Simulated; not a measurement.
## Run report: WSe$_{2}$, phonon calculation (part 1 of 2)

The run: phonon calculation of WSe$_{2}$ (P6₃/mmc, 6 atoms in the cell). Method and program: DFT, r2SCAN, all-electron LAPW, scalar-relativistic; harmonic phonons by finite displacements, no spin polarisation.

The structure derives from an entry of the Crystallography Open Database. It belongs to a series of runs on one base structure; here: volume scaled by 0.985.

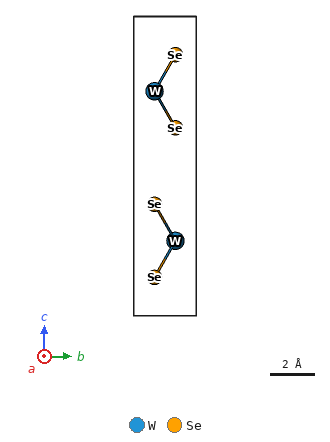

Figure 1. The structure as given in the input (ball-and-stick view of the cell of the calculation, along the a axis). An atom can appear more than once, as a periodic image. Near neighbours in the periodic cell (some may lie outside the picture): W has 6 Se at 2.53 Å; Se has 3 W at 2.53 Å.

Input:
```yaml
crystal:
  lattice:
    - [3.29859176428, 0.0, 0.0]
    - [-1.64929588214, 2.85666426458, 0.0]
    - [0.0, 0.0, 13.6436969578]
  atoms:
    - { symbol: W, position: [0.333333333333, 0.666666666667, 0.25] }
    - { symbol: W, position: [0.666666666667, 0.333333333333, 0.75] }
    - { symbol: Se, position: [0.333333333333, 0.666666666667, 0.627794229746] }
    - { symbol: Se, position: [0.666666666667, 0.333333333333, 0.127794229746] }
    - { symbol: Se, position: [0.333333333333, 0.666666666667, 0.872205770254] }
    - { symbol: Se, position: [0.666666666667, 0.333333333333, 0.372205770254] }
kpoints:
  mp_grid: { grid: [6, 6, 2] }
scf:
  occupations: { method: fixed }
hamiltonian:
  xc: r2scan
  pseudopotentials: { kind: all_electron, lapw: { basis_error: 0.001 } }
phonons:
  supercell: [1, 1, 1]
```

Command:
```bash
dft run input.yaml --threads 2 --pin off --max-ram 6144MiB --backend cpu --events-out ev --progress --plain --runs-dir out
```

Log:
```
LAPW: plane waves up to 9.429 Å⁻¹, error target 1.0e-3 eV per atom; small_component_spin mean_spin; Se in spheres of 1.169 Å, 24 of its electrons in bands, Dirac shells []; W in spheres of 1.286 Å, 44 of its electrons in bands, Dirac shells [] (how accurate: hamiltonian.pseudopotentials.lapw.basis_error, Limitations)
Engine: dft, x86_64-unknown-linux-gnu
Pseudopotentials: kind: all_electron
Pseudopotential: W, LAPW, valence charge 44, lapw/all_electron/scalar/gaussian/W, Koelling and Harmon's equation, gaussian nucleus
Pseudopotential: Se, LAPW, valence charge 24, lapw/all_electron/scalar/gaussian/Se, Koelling and Harmon's equation, gaussian nucleus
Functional definition: r2SCAN
  parameter k0 = 0.174
  parameter k1 = 0.065
  parameter a1 = 4.9479
  exchange = r2scan_x(k0 = k0, k1 = k1, a1 = a1)
  correlation = r2scan_c
davidson cushion auto → on  (no smearing: the cushion is to keep the highest requested band from converging to the state above it; pin scf.eigensolver.cushion to override)
Crystal: 6 atoms, lattice volume = 128.564 Å³
Basis set: ecut = 338.71607376982956 eV, 1805 PW (Γ), exchange–correlation at level 3
Bands: 111, of which v1, the nominal top of the filled ones, is band 92 counted from 1 (91 counted from 0)
Symmetry: 24 space group operations
k-points: 14 of 72
Non-local potential: W, projectors of the file, none
Non-local potential: Se, projectors of the file, none
Initial density: superposition of atomic densities (chi_scale 0.1, normalization cell, long waves kept (reshape's long-wave potential 0.12 eV rms))
Initial wavefunctions: plane waves of lowest kinetic energy (no species holds an atomic orbital)
Functional: x = r2scan, c = r2scan; τ floored in thin density (d = 2e-4 eV/Å³)
iter 1 solved again at ethr=8.08e-4 eV; its pass at ethr=1.00e-1 eV (dr2=1.49e0 eV) is discarded
SCF iter   1: F=—  HF=-1143053.963824 eV  |F-HF|=—  |Δ(HF+E_count)|=         —  Δρ=2.71e-2  dr2=1.49e0  dr2_τ=1.83e0  ethr=8.08e-4  ⟨swp⟩=2.2  Hψ=9623  notcnv=0
preconditioner: auto → Resta (q_TF=auto, 2.896 Å⁻¹)  ε∞=2.4  [insulator: Δε(μ)=1.350 eV  Ē_g=22.377 eV  n_scr=66 (ndim 8)  ℏωp=26.2 eV  f_vac=0.198  ε∞_Penn≈2.4]
SCF iter   2: F=—  HF=-1143053.873481 eV  |F-HF|=—  |Δ(HF+E_count)|=   9.03e-2  Δρ=1.46e-2  dr2=3.64e-1  dr2_τ=5.55e-2  ethr=8.08e-4  ⟨swp⟩=3.0  Hψ=4721  notcnv=0
SCF iter   3: F=—  HF=-1143053.974856 eV  |F-HF|=—  |Δ(HF+E_count)|=   1.01e-1  Δρ=7.39e-3  dr2=1.55e-1  dr2_τ=1.80e0  ethr=1.98e-4  ⟨swp⟩=3.0  Hψ=4847  notcnv=0
SCF iter   4: F=—  HF=-1143053.937836 eV  |F-HF|=—  |Δ(HF+E_count)|=   3.70e-2  Δρ=2.54e-3  dr2=1.61e-2  dr2_τ=3.65e-2  ethr=8.44e-5  ⟨swp⟩=2.9  Hψ=4685  notcnv=0
iter 5 solved again at ethr=7.09e-7 eV; its pass at ethr=8.76e-6 eV (dr2=1.30e-3 eV) is discarded
SCF iter   5: F=—  HF=-1143053.941056 eV  |F-HF|=—  |Δ(HF+E_count)|=         —  Δρ=9.43e-4  dr2=1.31e-3  dr2_τ=5.31e-2  ethr=7.09e-7  ⟨swp⟩=2.0  Hψ=8226  notcnv=0
the basis was enlarged: its passes take 3.2 MiB over the memory plan, 2 of 2 planned eigensolver slots
SCF iter   6: F=—  HF=-1143053.941257 eV  |F-HF|=—  |Δ(HF+E_count)|=   2.00e-4  Δρ=3.07e-4  dr2=1.44e-4  dr2_τ=3.06e-4  ethr=7.09e-7  ⟨swp⟩=3.0  Hψ=4999  notcnv=0
SCF iter   7: F=—  HF=-1143053.941421 eV  |F-HF|=—  |Δ(HF+E_count)|=   1.64e-4  Δρ=8.39e-5  dr2=1.36e-5  dr2_τ=2.51e-5  ethr=7.81e-8  ⟨swp⟩=3.2  Hψ=5093  notcnv=0
SCF iter   8: F=—  HF=-1143053.941427 eV  |F-HF|=—  |Δ(HF+E_count)|=   5.93e-6  Δρ=3.41e-5  dr2=1.75e-6  dr2_τ=1.71e-5  ethr=7.41e-9  ⟨swp⟩=3.0  Hψ=5002  notcnv=0
SCF iter   9: F=—  HF=-1143053.941429 eV  |F-HF|=—  |Δ(HF+E_count)|=   1.66e-6  Δρ=1.35e-5  dr2=5.59e-7  dr2_τ=1.10e-6  ethr=9.52e-10  ⟨swp⟩=3.2  Hψ=5159  notcnv=0
SCF iter  10: F=—  HF=-1143053.941429 eV  |F-HF|=—  |Δ(HF+E_count)|=   2.37e-8  Δρ=4.94e-6  dr2=1.07e-7  dr2_τ=2.31e-8  ethr=3.04e-10  ⟨swp⟩=3.0  Hψ=4835  notcnv=0
SCF iter  11: F=—  HF=-1143053.941429 eV  |F-HF|=—  |Δ(HF+E_count)|=   2.79e-9  Δρ=1.16e-6  dr2=1.92e-9  dr2_τ=6.89e-10  ethr=5.81e-11  ⟨swp⟩=3.0  Hψ=4853  notcnv=0
SCF iter  12: F=—  HF=-1143053.941429 eV  |F-HF|=—  |Δ(HF+E_count)|=   4.19e-9  Δρ=3.44e-7  dr2=1.85e-10  dr2_τ=1.26e-9  ethr=3.09e-11 (applied; sched 1.04e-12)  ⟨swp⟩=3.0  Hψ=4701  notcnv=0
SCF iter  13: F=-1143053.941429 eV  HF=-1143053.941429 eV  |F-HF|=1.16e-9  |Δ(HF+E_count)|=  6.98e-10  Δρ=1.59e-7  dr2=8.84e-11  dr2_τ=3.73e-11  ethr=3.05e-11 (applied; sched 1.00e-12)  ⟨swp⟩=2.0  Hψ=4662  notcnv=0
SCF 1 converged in 13 iterations: F = -1143053.941429 eV  dr2 = 8.84e-11
Initial density: handed on by an earlier stage of this run
Initial wavefunctions: those handed on with the density
iter 1 solved again at ethr=1.00e-12 eV; its pass at ethr=1.00e-1 eV (dr2=1.09e-10 eV) is discarded
SCF iter   1: F=—  HF=-1143053.941429 eV  |F-HF|=—  |Δ(HF+E_count)|=         —  Δρ=1.71e-7  dr2=1.06e-10  dr2_τ=4.19e-11  ethr=2.40e-11 (applied; sched 1.00e-12)  ⟨swp⟩=3.0  Hψ=6738  notcnv=0
preconditioner: auto → Resta (q_TF=auto, 2.896 Å⁻¹)  ε∞=2.4  [insulator: Δε(μ)=1.339 eV  Ē_g=22.476 eV  n_scr=66 (ndim 8)  ℏωp=26.2 eV  f_vac=0.222  ε∞_Penn≈2.4]
SCF iter   2: F=-1143053.941429 eV  HF=-1143053.941429 eV  |F-HF|=9.31e-10  |Δ(HF+E_count)|=   7.01e-7  Δρ=1.50e-7  dr2=1.17e-10  dr2_τ=2.93e-10  ethr=3.17e-11 (applied; sched 1.00e-12)  ⟨swp⟩=3.0  Hψ=4788  notcnv=0
SCF 2 converged in 2 iterations: F = -1143053.941429 eV  dr2 = 1.17e-10
Symmetry: 1 space group operations
k-points: 40 of 72 (time reversal used)
Initial wavefunctions: plane waves of lowest kinetic energy (no species holds an atomic orbital; no wavefunctions were taken with the density)
iter 1 solved again at ethr=9.30e-7 eV; its pass at ethr=1.00e-1 eV (dr2=1.71e-3 eV) is discarded
SCF iter   1: F=—  HF=-1143053.940468 eV  |F-HF|=—  |Δ(HF+E_count)|=         —  Δρ=4.35e-4  dr2=1.69e-3  dr2_τ=7.99e-5  ethr=9.30e-7  ⟨swp⟩=4.8  Hψ=33233  notcnv=0
preconditioner: auto → Resta (q_TF=auto, 2.896 Å⁻¹)  ε∞=2.4  [insulator: Δε(μ)=1.334 eV  Ē_g=22.476 eV  n_scr=66 (ndim 8)  ℏωp=26.2 eV  f_vac=0.222  ε∞_Penn≈2.4]
SCF iter   2: F=—  HF=-1143053.940496 eV  |F-HF|=—  |Δ(HF+E_count)|=   2.81e-5  Δρ=3.42e-4  dr2=2.20e-3  dr2_τ=1.59e-4  ethr=9.16e-7  ⟨swp⟩=3.0  Hψ=14616  notcnv=0
iter 3 solved again at ethr=3.14e-8 eV; its pass at ethr=9.16e-7 eV (dr2=5.77e-5 eV) is discarded
SCF iter   3: F=—  HF=-1143053.940291 eV  |F-HF|=—  |Δ(HF+E_count)|=   2.05e-4  Δρ=1.73e-4  dr2=5.77e-5  dr2_τ=2.44e-6  ethr=3.14e-8  ⟨swp⟩=2.0  Hψ=23792  notcnv=0
SCF iter   4: F=—  HF=-1143053.940293 eV  |F-HF|=—  |Δ(HF+E_count)|=   1.55e-6  Δρ=6.72e-5  dr2=5.93e-6  dr2_τ=1.19e-6  ethr=3.13e-8  ⟨swp⟩=3.0  Hψ=13757  notcnv=0
SCF iter   5: F=—  HF=-1143053.940294 eV  |F-HF|=—  |Δ(HF+E_count)|=   1.90e-6  Δρ=1.79e-5  dr2=3.70e-7  dr2_τ=1.82e-7  ethr=3.22e-9  ⟨swp⟩=3.0  Hψ=14427  notcnv=0
SCF iter   6: F=—  HF=-1143053.940295 eV  |F-HF|=—  |Δ(HF+E_count)|=   3.30e-7  Δρ=5.87e-6  dr2=9.05e-8  dr2_τ=3.37e-7  ethr=2.01e-10  ⟨swp⟩=3.0  Hψ=14570  notcnv=0
SCF iter   7: F=—  HF=-1143053.940295 eV  |F-HF|=—  |Δ(HF+E_count)|=   1.05e-8  Δρ=3.46e-6  dr2=4.04e-8  dr2_τ=1.24e-7  ethr=4.92e-11  ⟨swp⟩=3.0  Hψ=14030  notcnv=0
SCF iter   8: F=—  HF=-1143053.940295 eV  |F-HF|=—  |Δ(HF+E_count)|=   1.40e-9  Δρ=1.34e-6  dr2=2.54e-9  dr2_τ=3.83e-9  ethr=3.07e-11 (applied; sched 2.20e-11)  ⟨swp⟩=2.3  Hψ=13340  notcnv=0
SCF iter   9: F=-1143053.940295 eV  HF=-1143053.940295 eV  |F-HF|=2.33e-10  |Δ(HF+E_count)|=   1.63e-9  Δρ=4.79e-7  dr2=3.53e-10  dr2_τ=5.44e-10  ethr=3.05e-11 (applied; sched 1.38e-12)  ⟨swp⟩=2.0  Hψ=13320  notcnv=0
SCF 3 converged in 9 iterations: F = -1143053.940295 eV  dr2 = 3.53e-10
Symmetry: 2 space group operations
k-points: 26 of 72 (time reversal used)
iter 1 solved again at ethr=4.38e-7 eV; its pass at ethr=1.00e-1 eV (dr2=8.05e-4 eV) is discarded
SCF iter   1: F=—  HF=-1143053.940933 eV  |F-HF|=—  |Δ(HF+E_count)|=         —  Δρ=3.59e-4  dr2=7.81e-4  dr2_τ=9.96e-5  ethr=4.38e-7  ⟨swp⟩=5.1  Hψ=22040  notcnv=0
preconditioner: auto → Resta (q_TF=auto, 2.896 Å⁻¹)  ε∞=2.4  [insulator: Δε(μ)=1.338 eV  Ē_g=22.480 eV  n_scr=66 (ndim 8)  ℏωp=26.2 eV  f_vac=0.222  ε∞_Penn≈2.4]
SCF iter   2: F=—  HF=-1143053.940896 eV  |F-HF|=—  |Δ(HF+E_count)|=   3.76e-5  Δρ=2.63e-4  dr2=6.83e-4  dr2_τ=2.87e-4  ethr=4.25e-7  ⟨swp⟩=3.2  Hψ=9492  notcnv=0
iter 3 solved again at ethr=2.49e-8 eV; its pass at ethr=3.71e-7 eV (dr2=4.58e-5 eV) is discarded
SCF iter   3: F=—  HF=-1143053.940820 eV  |F-HF|=—  |Δ(HF+E_count)|=   7.59e-5  Δρ=1.32e-4  dr2=4.57e-5  dr2_τ=5.38e-6  ethr=2.49e-8  ⟨swp⟩=2.0  Hψ=15255  notcnv=0
SCF iter   4: F=—  HF=-1143053.940816 eV  |F-HF|=—  |Δ(HF+E_count)|=   4.33e-6  Δρ=6.37e-5  dr2=1.96e-5  dr2_τ=5.83e-6  ethr=2.49e-8  ⟨swp⟩=3.0  Hψ=9333  notcnv=0
SCF iter   5: F=—  HF=-1143053.940814 eV  |F-HF|=—  |Δ(HF+E_count)|=   1.82e-6  Δρ=2.42e-5  dr2=1.08e-6  dr2_τ=2.11e-6  ethr=1.06e-8  ⟨swp⟩=3.0  Hψ=8991  notcnv=0
SCF iter   6: F=—  HF=-1143053.940814 eV  |F-HF|=—  |Δ(HF+E_count)|=   1.61e-7  Δρ=9.68e-6  dr2=1.20e-7  dr2_τ=3.77e-7  ethr=5.85e-10  ⟨swp⟩=3.0  Hψ=8949  notcnv=0
SCF iter   7: F=—  HF=-1143053.940814 eV  |F-HF|=—  |Δ(HF+E_count)|=   6.36e-8  Δρ=3.02e-6  dr2=1.50e-8  dr2_τ=3.32e-8  ethr=6.55e-11  ⟨swp⟩=3.0  Hψ=9416  notcnv=0
SCF iter   8: F=—  HF=-1143053.940814 eV  |F-HF|=—  |Δ(HF+E_count)|=   7.22e-9  Δρ=1.67e-6  dr2=7.73e-9  dr2_τ=2.60e-8  ethr=3.12e-11 (applied; sched 8.16e-12)  ⟨swp⟩=3.0  Hψ=8806  notcnv=0
SCF iter   9: F=-1143053.940814 eV  HF=-1143053.940814 eV  |F-HF|=4.66e-10  |Δ(HF+E_count)|=   1.16e-9  Δρ=5.94e-7  dr2=4.70e-10  dr2_τ=4.40e-10  ethr=3.05e-11 (applied; sched 4.20e-12)  ⟨swp⟩=2.0  Hψ=8658  notcnv=0
SCF 4 converged in 9 iterations: F = -1143053.940814 eV  dr2 = 4.70e-10
iter 1 solved again at ethr=4.43e-7 eV; its pass at ethr=1.00e-1 eV (dr2=8.15e-4 eV) is discarded
```

Time and hardware: the r2SCAN phonon run behind this took 4.8 min of wall time on 2 threads of Intel Xeon 6975P-C (Granite Rapids), with a peak memory of 1.5 GiB. The host was shared, and the program was a development build.
